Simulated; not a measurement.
**Molecular dynamics, with input and output: AlBH4SO2 (part 1 of 2)**

AlBH4SO2, computed with RKS PBE-d3bjatm/6-31G*.

The geometry comes from this level: PBE0-D4/def2-TZVP. Figures and captions count atoms from 1; the log counts them from 0 in places.

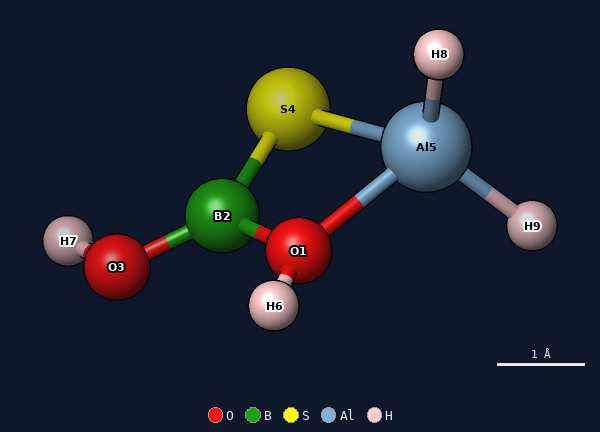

The input geometry (ball-and-stick view, seen at a tilt; atoms are numbered from 1 in the order of the input). Sticks mark near contacts. Bond lengths as drawn: Al–H 1.58 Å, Al–O 1.96 Å, Al–S 2.29 Å, B–O 1.35 to 1.42 Å, B–S 1.78 Å and H–O 0.96 Å.

**Results in brief**

- outcome: finished
- mean temperature over the second half: 583 K
- trajectory: 50 steps, 50 fs
- ensemble: nvt_langevin
- temperature in the input: 1000 K
- time step: 1 fs
- potential energy (last step): −22256.9243 eV
- mean-field energy (last step): −22256.7256 eV
- dispersion energy (last step): −0.1987 eV
- SCF solution under orbital rotations (last step): stable
- largest force (length of the vector) (last step): 2.973 eV/Å
- dipole moment (last step): 2.77 D
- hardware: 4 threads of Intel Xeon @ 2.80GHz, 23 GiB of memory available, shared host
- wall time: 52 s (CPU time 3.1 min)
- peak memory: 0.42 GiB

**Remarks**

So short a trajectory is not equilibrated. The logged temperature at the start can lie below the typed one, since it is counted over all degrees of freedom. The mean temperature stays far from the 1000 K of the thermostat over the second half: the run isn't equilibrated.

**Input file**
```yaml
crystal:
  periodic: [false, false, false]
  atoms:
    - {symbol: O, position_ang: [-0.133290, 0.038646, 0.863698]}
    - {symbol: B, position_ang: [0.106925, 0.900498, -0.243394]}
    - {symbol: O, position_ang: [0.194030, 2.217507, 0.041654]}
    - {symbol: S, position_ang: [0.236376, -0.026150, -1.758756]}
    - {symbol: Al, position_ang: [-0.103956, -1.633500, -0.162799]}
    - {symbol: H, position_ang: [-0.190758, 0.394296, 1.754899]}
    - {symbol: H, position_ang: [0.360707, 2.763069, -0.730333]}
    - {symbol: H, position_ang: [1.175631, -2.441463, 0.306011]}
    - {symbol: H, position_ang: [-1.557164, -2.259103, -0.088080]}
basis:
  gaussian: {orbitals: "6-31G*"}
hamiltonian: {xc: {name: PBE}, dispersion: d3bjatm}
md: {timestep: 1 fs, n_steps: 50, ensemble: nvt_langevin, temperature: 1000, initial_velocities: maxwell_boltzmann, friction: 0.01, seed: 563}
```

Command:
```bash
dft run in.yaml --threads 4 --pin off --events-out ev --progress --plain --max-ram 10444MiB
```

**What the program printed**
```
Functional definition: PBE
  name "PBE"
  cite "Perdew, Burke & Ernzerhof, Phys. Rev. Lett. 77, 3865 (1996) doi:10.1103/PhysRevLett.77.3865"
  parent pbe
  parameter kappa = 0.804
  parameter beta = 0.06672455060314922
  exchange = pbe_x(kappa = kappa, mu = beta*pi^2/3)
  correlation = pbe_c(beta = beta)
1009 factors; their error is unknown
mean field evaluation 1: about -22250.1537 eV, gradient 6.4e1 eV
mean field evaluation 2: about -22233.8970 eV, gradient 1.1e2 eV
mean field evaluation 4: about -22257.3046 eV, gradient 5.5e0 eV
mean field evaluation 8: about -22257.3907 eV, gradient 1.6e-1 eV
mean field evaluation 16: about -22257.3425 eV, gradient 8.4e-5 eV
mean field -22257.34250339 eV, -817.9422504309 hartree, gradient 1.0e-5 eV, S^2 0.000000; 0 other end points of the search recorded, 0 dependent functions left out
the calculation of the forces begins
reference -22257.34254701 eV, -817.9422520342 hartree; 27, 27 occupied and 64, 64 virtual orbitals, 1009 factors
md step     0: t =     0.00 fs  T =   888.9 K  F+E_penalty+E_count = -22257.54564154 eV  E_kin = 1.034080 eV  (27 SCF iters)
these checks for a lower state are left out or cut short: starts, cluster_reference, orbital_swaps, neighbouring_geometries, increment
1009 factors; their error is unknown
mean field -22257.25078029 eV, -817.9388796691 hartree, gradient 2.2e-5 eV, S^2 0.000000; 0 other end points of the search recorded, 0 dependent functions left out
the calculation of the forces begins
reference -22257.25082386 eV, -817.9388812705 hartree; 27, 27 occupied and 64, 64 virtual orbitals, 1009 factors
md step     1: t =     1.00 fs  T =   870.4 K  F+E_penalty+E_count = -22257.45442729 eV  E_kin = 1.012608 eV  (30 SCF iters, 3 dispersion substeps)
[... from here on the SCF iterations and repeated set-up lines of each step are left out, up to the last step ...]
md step     2: t =     2.00 fs  T =   795.6 K  F+E_penalty+E_count = -22257.34492597 eV  E_kin = 0.925508 eV  (29 SCF iters, 3 dispersion substeps)
md step     3: t =     3.00 fs  T =   857.3 K  F+E_penalty+E_count = -22257.29821205 eV  E_kin = 0.997363 eV  (30 SCF iters, 3 dispersion substeps)
md step     4: t =     4.00 fs  T =   834.0 K  F+E_penalty+E_count = -22257.25845459 eV  E_kin = 0.970265 eV  (29 SCF iters, 3 dispersion substeps)
md step     5: t =     5.00 fs  T =   832.5 K  F+E_penalty+E_count = -22257.24012228 eV  E_kin = 0.968506 eV  (29 SCF iters, 3 dispersion substeps)
md step     6: t =     6.00 fs  T =   886.1 K  F+E_penalty+E_count = -22257.25065726 eV  E_kin = 1.030801 eV  (29 SCF iters, 3 dispersion substeps)
md step     7: t =     7.00 fs  T =   889.1 K  F+E_penalty+E_count = -22257.24785827 eV  E_kin = 1.034286 eV  (30 SCF iters, 3 dispersion substeps)
md step     8: t =     8.00 fs  T =   872.1 K  F+E_penalty+E_count = -22257.18396518 eV  E_kin = 1.014543 eV  (29 SCF iters, 3 dispersion substeps)
md step     9: t =     9.00 fs  T =   736.7 K  F+E_penalty+E_count = -22257.05279783 eV  E_kin = 0.856981 eV  (29 SCF iters, 3 dispersion substeps)
md step    10: t =    10.00 fs  T =   539.6 K  F+E_penalty+E_count = -22256.91389898 eV  E_kin = 0.627757 eV  (29 SCF iters, 3 dispersion substeps)
md step    11: t =    11.00 fs  T =   454.7 K  F+E_penalty+E_count = -22256.82383018 eV  E_kin = 0.528951 eV  (29 SCF iters, 3 dispersion substeps)
md step    12: t =    12.00 fs  T =   444.8 K  F+E_penalty+E_count = -22256.77800391 eV  E_kin = 0.517469 eV  (29 SCF iters, 3 dispersion substeps)
md step    13: t =    13.00 fs  T =   419.0 K  F+E_penalty+E_count = -22256.76866708 eV  E_kin = 0.487406 eV  (29 SCF iters, 3 dispersion substeps)
md step    14: t =    14.00 fs  T =   419.8 K  F+E_penalty+E_count = -22256.81776429 eV  E_kin = 0.488426 eV  (29 SCF iters, 3 dispersion substeps)
md step    15: t =    15.00 fs  T =   528.3 K  F+E_penalty+E_count = -22256.90072724 eV  E_kin = 0.614648 eV  (29 SCF iters, 3 dispersion substeps)
md step    16: t =    16.00 fs  T =   621.4 K  F+E_penalty+E_count = -22256.96260347 eV  E_kin = 0.722908 eV  (30 SCF iters, 3 dispersion substeps)
md step    17: t =    17.00 fs  T =   655.4 K  F+E_penalty+E_count = -22256.97965863 eV  E_kin = 0.762460 eV  (29 SCF iters, 3 dispersion substeps)
md step    18: t =    18.00 fs  T =   666.9 K  F+E_penalty+E_count = -22256.98977468 eV  E_kin = 0.775793 eV  (27 SCF iters, 3 dispersion substeps)
md step    19: t =    19.00 fs  T =   628.4 K  F+E_penalty+E_count = -22256.94345791 eV  E_kin = 0.731002 eV  (29 SCF iters, 3 dispersion substeps)
md step    20: t =    20.00 fs  T =   529.4 K  F+E_penalty+E_count = -22256.82755992 eV  E_kin = 0.615848 eV  (29 SCF iters, 3 dispersion substeps)
md step    21: t =    21.00 fs  T =   504.9 K  F+E_penalty+E_count = -22256.75945142 eV  E_kin = 0.587414 eV  (29 SCF iters, 3 dispersion substeps)
md step    22: t =    22.00 fs  T =   447.4 K  F+E_penalty+E_count = -22256.78736042 eV  E_kin = 0.520498 eV  (29 SCF iters, 3 dispersion substeps)
md step    23: t =    23.00 fs  T =   452.5 K  F+E_penalty+E_count = -22256.86728891 eV  E_kin = 0.526403 eV  (29 SCF iters, 3 dispersion substeps)
md step    24: t =    24.00 fs  T =   496.4 K  F+E_penalty+E_count = -22256.92688358 eV  E_kin = 0.577427 eV  (29 SCF iters, 3 dispersion substeps)
md step    25: t =    25.00 fs  T =   469.7 K  F+E_penalty+E_count = -22256.90579498 eV  E_kin = 0.546453 eV  (29 SCF iters, 3 dispersion substeps)
md step    26: t =    26.00 fs  T =   430.6 K  F+E_penalty+E_count = -22256.83515801 eV  E_kin = 0.500979 eV  (29 SCF iters, 3 dispersion substeps)
md step    27: t =    27.00 fs  T =   394.2 K  F+E_penalty+E_count = -22256.81450296 eV  E_kin = 0.458558 eV  (29 SCF iters, 3 dispersion substeps)
md step    28: t =    28.00 fs  T =   403.6 K  F+E_penalty+E_count = -22256.82052084 eV  E_kin = 0.469530 eV  (29 SCF iters, 3 dispersion substeps)
md step    29: t =    29.00 fs  T =   350.9 K  F+E_penalty+E_count = -22256.77985851 eV  E_kin = 0.408271 eV  (29 SCF iters, 3 dispersion substeps)
md step    30: t =    30.00 fs  T =   314.0 K  F+E_penalty+E_count = -22256.71870156 eV  E_kin = 0.365231 eV  (29 SCF iters, 3 dispersion substeps)
md step    31: t =    31.00 fs  T =   356.3 K  F+E_penalty+E_count = -22256.70926450 eV  E_kin = 0.414500 eV  (29 SCF iters, 3 dispersion substeps)
md step    32: t =    32.00 fs  T =   469.1 K  F+E_penalty+E_count = -22256.78082762 eV  E_kin = 0.545750 eV  (29 SCF iters, 3 dispersion substeps)
md step    33: t =    33.00 fs  T =   567.3 K  F+E_penalty+E_count = -22256.86845324 eV  E_kin = 0.660014 eV  (29 SCF iters, 3 dispersion substeps)
md step    34: t =    34.00 fs  T =   624.8 K  F+E_penalty+E_count = -22256.89531890 eV  E_kin = 0.726853 eV  (29 SCF iters, 3 dispersion substeps)
md step    35: t =    35.00 fs  T =   664.2 K  F+E_penalty+E_count = -22256.88836887 eV  E_kin = 0.772731 eV  (29 SCF iters, 3 dispersion substeps)
md step    36: t =    36.00 fs  T =   672.3 K  F+E_penalty+E_count = -22256.92194754 eV  E_kin = 0.782137 eV  (29 SCF iters, 3 dispersion substeps)
md step    37: t =    37.00 fs  T =   648.5 K  F+E_penalty+E_count = -22256.92021177 eV  E_kin = 0.754440 eV  (28 SCF iters, 3 dispersion substeps)
md step    38: t =    38.00 fs  T =   592.5 K  F+E_penalty+E_count = -22256.82825560 eV  E_kin = 0.689302 eV  (29 SCF iters, 3 dispersion substeps)
md step    39: t =    39.00 fs  T =   531.9 K  F+E_penalty+E_count = -22256.75979144 eV  E_kin = 0.618813 eV  (29 SCF iters, 3 dispersion substeps)
md step    40: t =    40.00 fs  T =   547.8 K  F+E_penalty+E_count = -22256.80429551 eV  E_kin = 0.637237 eV  (29 SCF iters, 3 dispersion substeps)
md step    41: t =    41.00 fs  T =   651.8 K  F+E_penalty+E_count = -22256.89977027 eV  E_kin = 0.758234 eV  (29 SCF iters, 3 dispersion substeps)
md step    42: t =    42.00 fs  T =   739.8 K  F+E_penalty+E_count = -22256.95086712 eV  E_kin = 0.860664 eV  (29 SCF iters, 3 dispersion substeps)
md step    43: t =    43.00 fs  T =   750.5 K  F+E_penalty+E_count = -22256.89402374 eV  E_kin = 0.873140 eV  (29 SCF iters, 3 dispersion substeps)
md step    44: t =    44.00 fs  T =   715.7 K  F+E_penalty+E_count = -22256.79409428 eV  E_kin = 0.832562 eV  (29 SCF iters, 3 dispersion substeps)
md step    45: t =    45.00 fs  T =   648.3 K  F+E_penalty+E_count = -22256.78184750 eV  E_kin = 0.754223 eV  (29 SCF iters, 3 dispersion substeps)
md step    46: t =    46.00 fs  T =   730.1 K  F+E_penalty+E_count = -22256.80294711 eV  E_kin = 0.849303 eV  (29 SCF iters, 3 dispersion substeps)
md step    47: t =    47.00 fs  T =   709.3 K  F+E_penalty+E_count = -22256.78798382 eV  E_kin = 0.825116 eV  (28 SCF iters, 3 dispersion substeps)
md step    48: t =    48.00 fs  T =   667.4 K  F+E_penalty+E_count = -22256.78234078 eV  E_kin = 0.776394 eV  (28 SCF iters, 3 dispersion substeps)
md step    49: t =    49.00 fs  T =   741.9 K  F+E_penalty+E_count = -22256.83667176 eV  E_kin = 0.863118 eV  (29 SCF iters, 3 dispersion substeps)
these checks for a lower state are left out or cut short: starts, cluster_reference, orbital_swaps, neighbouring_geometries, increment
1009 factors; their error is unknown
mean field -22256.72553106 eV, -817.9195771160 hartree, gradient 1.9e-5 eV, S^2 0.000000; 0 other end points of the search recorded, 0 dependent functions left out
the calculation of the forces begins
reference -22256.72557442 eV, -817.9195787093 hartree; 27, 27 occupied and 64, 64 virtual orbitals, 1009 factors
1009 factors; their error is unknown
mean field evaluation 416: about -22256.7759 eV, gradient 2.8e-1 eV
mean field -22256.72553106 eV, -817.9195771160 hartree, gradient 1.9e-5 eV, S^2 0.000000; 1 other end points of the search recorded, 0 dependent functions left out
the calculation of the forces begins
reference -22256.72557442 eV, -817.9195787093 hartree; 27, 27 occupied and 64, 64 virtual orbitals, 1009 factors
md step    50: t =    50.00 fs  T =   756.0 K  F+E_penalty+E_count = -22256.92423823 eV  E_kin = 0.879509 eV  (28 SCF iters, 3 dispersion substeps)
```

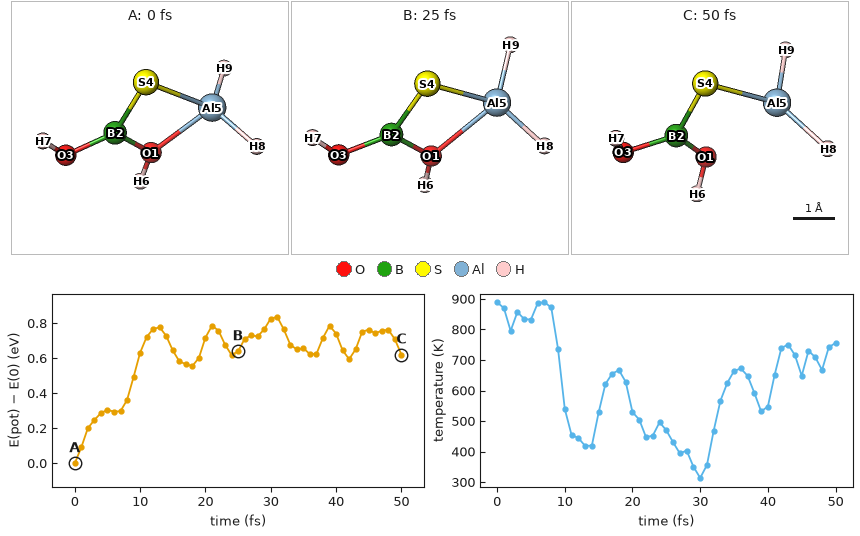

Frames of the molecular dynamics (ball-and-stick, seen at a tilt) above the curves, on which the letters mark them. The trajectory kept here has 51 frames over 50 fs. The temperature starts at 889 K, ranges from 314 to 889 K and averages 583 K over the second half. The potential energy ends 0.621 eV above its first value. After an unweighted best fit of the last frame on the first, the root-mean-square displacement is 0.27 Å.

```
Total energy: -22256.92428159 eV, -817.9268810631 hartree
Atom 0 at    -0.135941    -0.001544     0.979257 Å, force    -0.548694    -2.174191     1.395797 eV/Å
Atom 1 at     0.152055     0.797273    -0.066207 Å, force     0.305246     2.521618    -1.544689 eV/Å
Atom 2 at     0.325317     2.162520     0.162833 Å, force     0.971993    -0.599846    -1.292099 eV/Å
Atom 3 at     0.206956     0.078317    -1.721051 Å, force     0.082938    -0.672436    -0.002433 eV/Å
Atom 4 at    -0.232737    -1.805244    -0.482829 Å, force    -0.110717    -0.603245     0.152463 eV/Å
Atom 5 at     0.228733     0.283452     1.838934 Å, force    -0.133119     0.026189     0.159323 eV/Å
Atom 6 at     0.771760     2.420641    -0.704775 Å, force    -0.652906     0.323289     1.148590 eV/Å
Atom 7 at     0.993764    -2.889891     0.135531 Å, force    -0.981632     0.980219    -0.467677 eV/Å
Atom 8 at    -1.846659    -2.270956    -0.795723 Å, force     1.066892     0.198403     0.450724 eV/Å
Dipole moment:     0.245299     0.209213     0.477628 e Å
```

**Trajectory as extended XYZ (Å, eV, eV/Å), 22 of the 51 frames kept, from step=0 to step=50**
```
9
Properties=species:S:1:pos:R:3:forces:R:3 step=0 time_fs=0.0 energy=-22257.54564 temperature=888.9
O    -0.1333    0.0386    0.8637   -0.0604  -0.3814  -0.1483
B     0.1069    0.9005   -0.2434    0.0474   0.0866  -0.2766
O     0.1940    2.2175    0.0417   -0.1085   0.1876   0.8696
S     0.2364   -0.0261   -1.7588    0.0576  -0.1131  -0.5013
Al   -0.1040   -1.6335   -0.1628    0.0001  -0.2475  -0.1082
H    -0.1908    0.3943    1.7549   -0.0455   0.3060   0.7616
H     0.3607    2.7631   -0.7303    0.1329   0.3589  -0.6682
H     1.1756   -2.4415    0.3060    0.1948  -0.1126   0.0652
H    -1.5572   -2.2591   -0.0881   -0.2185  -0.0843   0.0062
9
Properties=species:S:1:pos:R:3:forces:R:3 step=2 time_fs=2.0 energy=-22257.34493 temperature=795.6
O    -0.1163    0.0289    0.8616    0.1161  -0.9625  -2.0114
B     0.1145    0.9149   -0.2217    0.0686  -0.2626  -0.7405
O     0.2058    2.2359    0.0562    0.0465   0.9538  -0.8049
S     0.2322   -0.0246   -1.7578    0.0664   0.1729  -0.2203
Al   -0.1071   -1.6408   -0.1790   -0.7660   0.5871  -0.5582
H    -0.1997    0.3633    1.7192   -0.2802   1.0395   2.8729
H     0.3015    2.7508   -0.7973   -0.0400  -0.5150   0.9449
H     1.0450   -2.4111    0.3701    1.4989  -0.8498   0.5427
H    -1.5022   -2.3234   -0.1340   -0.7103  -0.1634  -0.0251
9
Properties=species:S:1:pos:R:3:forces:R:3 step=5 time_fs=5.0 energy=-22257.24012 temperature=832.5
O    -0.0943    0.0139    0.8527   -0.4689   0.9559   2.5800
B     0.1247    0.9406   -0.1880    0.1346  -0.4788  -1.1153
O     0.2258    2.2747    0.0688   -0.2369   0.1084  -0.8887
S     0.2293   -0.0184   -1.7578    0.0789   0.5016   0.2000
Al   -0.1162   -1.6502   -0.2042   -0.9134   0.4733  -0.6297
H    -0.2274    0.3657    1.8049    0.2332  -0.6651  -1.5497
H     0.2096    2.6962   -0.8346    0.1772  -0.0127   0.8324
H     0.9350   -2.4227    0.5037    1.6677  -0.8871   0.6859
H    -1.4698   -2.4353   -0.2290   -0.6724   0.0044  -0.1150
```
